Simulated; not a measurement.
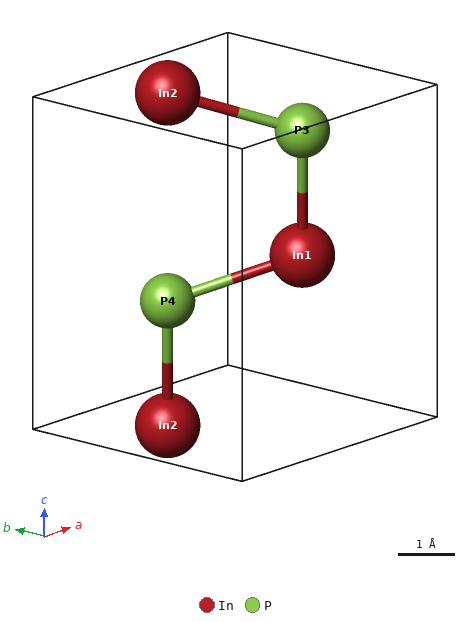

Fig. 1: The input geometry (ball-and-stick view of the cell of the calculation, seen at an oblique angle; atoms are numbered from 1 in the order of the input). Near neighbours in the crystal (not all of them lie inside the picture): In has 4 P at 2.58 to 2.59 Å; P has 4 In at 2.58 to 2.59 Å.

**Single-point calculation, with input and output: InP**

The run: single-point calculation of InP (4 atoms in the cell). Method and program: DFT PBE, scalar-relativistic, plane waves, PAW, no spin polarisation.

The structure was made by swapping elements on the sites of another compound; it need not be a known phase. It belongs to a series of runs on one base structure; here: band edges sought over the zone. Figures and captions count atoms from 1; the log counts them from 0 in places.

### Input
```yaml
crystal:
  lattice:
    - [4.2085188615, 0.0, 0.0]
    - [-2.1042594308, 3.6446842464, 0.0]
    - [0.0, 0.0, 6.9051088333]
  atoms:
    - { symbol: In, position: [0.6666666667, 0.3333333333, 0.4996110716] }
    - { symbol: In, position: [0.3333333333, 0.6666666667, -0.0003889284] }
    - { symbol: P, position: [0.6666666667, 0.3333333333, 0.8743889284] }
    - { symbol: P, position: [0.3333333333, 0.6666666667, 0.3743889284] }
basis:
  ecutwfc: 420
kpoints:
  mp_grid: { grid: [12, 12, 6] }
  band_path: { path: [VBM, CBM], npoints: 2 }
hamiltonian:
  xc: pbe
scf:
  occupations: { method: gaussian, width: 0.02 }
output:
  forces: true
  stress: true
  eigenvalues: true
checkpoint:
  read: start.run
  write: ck
  compress: false
  write_wavefunctions: false
  write_every: 100000
```

Run as:
```bash
dft run input.yaml --threads 1 --pin off --max-ram 2560MiB --backend cpu --events-out ev --progress --plain --runs-dir out
```

### What the program printed
```
Engine: dft, aarch64-unknown-linux-gnu
Pseudopotentials: kind: paw
Pseudopotential: In, paw, valence charge 13, recommended cutoff 420 eV (normal), In.paw
Pseudopotential: P, paw, valence charge 5, recommended cutoff 420 eV (normal), P.paw
Functional definition: PBE
  parameter kappa = 0.804
  parameter beta = 0.06672455060314922
  exchange = pbe_x(kappa = kappa, mu = beta*pi^2/3)
  correlation = pbe_c(beta = beta)
Crystal: 4 atoms, lattice volume = 105.916 Å³
Basis set: ecut = 420 eV, 2057 PW (Γ), exchange–correlation on 60×60×96 points (8 copies of the dense FFT grid, shifted against one another)
Bands: 22, of which v1, the nominal top of the filled ones, is band 18 counted from 1 (17 counted from 0)
Symmetry: 12 space group operations
Space group: P63mc (ITA 186), of the structure as read, at distance tolerance 4.7e-5 Å
k-points: 76 of 864 (time reversal used)
Non-local potential: In, projectors of the file, l = 0: 2, l = 1: 2, l = 2: 2, l = 3: 2
Non-local potential: P, projectors of the file, l = 0: 2, l = 1: 2, l = 2: 2
PAW form: soft (Blöchl's): semilocal exchange-correlation on the pseudo side does not see the compensation charge
PAW one-centre angular grid: In, 590 points (default); XC on 64 Gauss nodes
PAW one-centre angular grid: P, 110 points (default); XC on 64 Gauss nodes
Initial density: read from a saved state, or passed on in memory by an earlier SCF of this step, an earlier step, the calling program or the single point that the run made first
Stability of the state it starts from, as read at its close in the unpolarized treatment: not read negative (Ritz values of 1 − χ₀K, real part plus size of imaginary part, from 0.86 to 2.4, by its mixing steps under the symmetry group of the SCF that read it)
Initial wavefunctions: pseudopotential atomic-orbital guess
Functional: x = pbe(κ = 0.804, μ = 0.2195149727645171), c = pbe(β = 0.06672455060314922)
iter 1 solved again at ethr=8.41e-7 eV; its pass at ethr=3.10e-3 eV (dr2=3.03e-4 eV) is discarded
SCF iter   1: F=—  HF=-12707.995284 eV  |F-HF|=—  |Δ(HF+E_count)|=         —  Δρ=3.44e-6  dr2=5.85e-9  ethr=8.41e-7  ⟨swp⟩=3.2  Hψ=13448  notcnv=0
eigensolver tolerance schedule: the retry pair's looser diagonalisation over-reported the residual by 51756.02 of it (diagonalisation noise at an unbounded share of the residual, at the tolerance the schedule requests for it); recorded, not acted on — ethr = c·dr2/N_el stays at c = 1.0e-1
preconditioner: auto → Resta (q_TF=auto, 2.279 Å⁻¹)  ε∞=3.7  [insulator: Δε(μ)=0.497 eV  Ē_g=13.116 eV  σ=0.020 eV  W_gap=1.00  n_scr=22 (ndim 8)  ℏωp=21.6 eV  f_vac=0.033  D(μ)=0.00/eV (n_scr^D=0)  ε∞_Penn≈3.7]
SCF iter   2: F=—  HF=-12707.995288 eV  |F-HF|=—  |Δ(HF+E_count)|=   3.84e-6  Δρ=2.49e-6  dr2=3.79e-9  ethr=1.62e-11  ⟨swp⟩=8.5  Hψ=9413  notcnv=0
SCF iter   3: F=-12707.995288 eV  HF=-12707.995288 eV  |F-HF|=1.31e-9  |Δ(HF+E_count)|=   1.55e-9  Δρ=1.41e-6  dr2=1.12e-9  ethr=1.05e-11  ⟨swp⟩=2.0  Hψ=5130  notcnv=0
SCF 1 converged in 3 iterations: F = -12707.995288 eV  dr2 = 1.12e-9
  greatest PAW one-centre occupation: 0.981 electrons in one spin orbital (limit 2), on the In atom at site 0 (counted from 0), in its partial waves of l = 2
NSCF: frozen V_eff on 28 k-points
NSCF: frozen V_eff on 28 k-points
NSCF: frozen V_eff on 17 k-points
NSCF: frozen V_eff on 3 k-points
NSCF: frozen V_eff on 3 k-points
NSCF: frozen V_eff on 3 k-points
NSCF: frozen V_eff on 3 k-points
NSCF: frozen V_eff on 3 k-points
NSCF: frozen V_eff on 3 k-points
NSCF: frozen V_eff on 3 k-points
SCF converged after 3 iterations
Free energy (F): -12707.995288 eV
Harris-Foulkes:  -12707.995288 eV  (|F-HF|=1.31e-9)
Internal energy: -12707.995288 eV  (E = F + TS)
E sigma→0 (E₀):  -12707.995288 eV
Fermi energy:    6.658241 eV
--- Per-component energies (eV) ---
  E_band       = -122.684387
  E_kinetic    = 624.417426
  E_local      = -2862.490540  (includes V_loc(G=0)·N_el)
  E_nonlocal   = 802.622303
  E_hartree    = 1127.746677
  E_xc         = -551.967104
  E_vxc        = -318.088172  (∫ρ·V_xc dr)
  E_paw        = -9450.351495  (= ΣΔE_a)
  E_vpaw       = -624.636966  (= ΣTr[D̂ρ^β])
  E_aug_tail   = 0.000057  (compensation charges beyond the density's cutoff)
  E_ewald      = -2397.972612
  E_smearing   = -0.000000  (= −TS)
  E_closure    = -0.000000  (closes the sum)
  Σ components = -12707.995288   (vs F -12707.995288, Δ=0.00e0)
--- Forces (eV/Å), atoms counted from 1 ---
  atom   1  In    -0.00000000     0.00000000    -0.00016931
  atom   2  In     0.00000000    -0.00000000    -0.00016931
  atom   3  P     -0.00000000     0.00000000     0.00016945
  atom   4  P      0.00000000    -0.00000000     0.00016945
  max |Σ_I F_I| component: 2.87e-7 eV/Å
--- Stress (GPa, compression-positive) ---
       -0.066845      -0.000000      -0.000000
       -0.000000      -0.066845       0.000000
       -0.000000       0.000000      -0.054514
  P = ⅓ Tr σ = -0.0627 GPa (-0.627 kbar)
--- Band table (eV; the first three rows and the last of 76) ---
  k-point 0: bands = ["-7.8244", "-7.7255", "-7.7205", "-7.7205", "-7.7015", "-7.7015", "-7.6117", "-7.6117", "-7.5831", "-7.5831", "-4.8202", "-3.2511", "0.8981", "5.4493", "5.4493", "6.3140", "6.4095", "6.4095", "6.9064", "7.5471", "10.3658", "10.3658"]
  k-point 1: bands = ["-7.8179", "-7.7323", "-7.7195", "-7.7195", "-7.7031", "-7.7031", "-7.6094", "-7.6094", "-7.5847", "-7.5847", "-4.7469", "-3.4162", "1.1969", "5.3819", "5.5034", "5.5034", "6.3313", "6.3313", "7.6177", "7.6823", "10.4348", "10.4348"]
  k-point 2: bands = ["-7.8000", "-7.7506", "-7.7167", "-7.7167", "-7.7072", "-7.7072", "-7.6036", "-7.6036", "-7.5893", "-7.5893", "-4.5330", "-3.7923", "1.9669", "4.1785", "5.6569", "5.6569", "6.1309", "6.1309", "7.8193", "8.2011", "10.6349", "10.6349"]
  k-point 75: bands = ["-7.8450", "-7.8450", "-7.6741", "-7.6741", "-7.6685", "-7.6685", "-7.6016", "-7.6016", "-7.5983", "-7.5983", "-2.7718", "-2.7718", "0.9272", "0.9272", "3.3757", "3.3757", "5.0496", "5.0496", "8.8872", "8.8872", "11.0891", "11.0891"]
```

### Results in brief

```json
{"quantity": "outcome", "value": "converged"}
{"quantity": "space group (tolerance 0.01 Å)", "value": "P6₃mc (186)"}
{"quantity": "electrons treated", "value": "36"}
{"quantity": "free energy", "value": "−12707.9953 eV"}
{"quantity": "Fermi energy", "value": "6.658 eV"}
{"quantity": "gap on the k-point mesh", "value": "0.50 eV"}
{"quantity": "gap on the band path", "value": "0.50 eV"}
{"quantity": "pressure", "value": "−0.06 GPa"}
{"quantity": "largest force (length of the vector)", "value": "under 0.001 eV/Å"}
{"quantity": "hardware", "value": "1 thread of Arm Neoverse V2, 24 GiB of memory available, shared host"}
{"quantity": "wall time", "value": "24 s"}
{"quantity": "peak memory", "value": "0.41 GiB"}
```
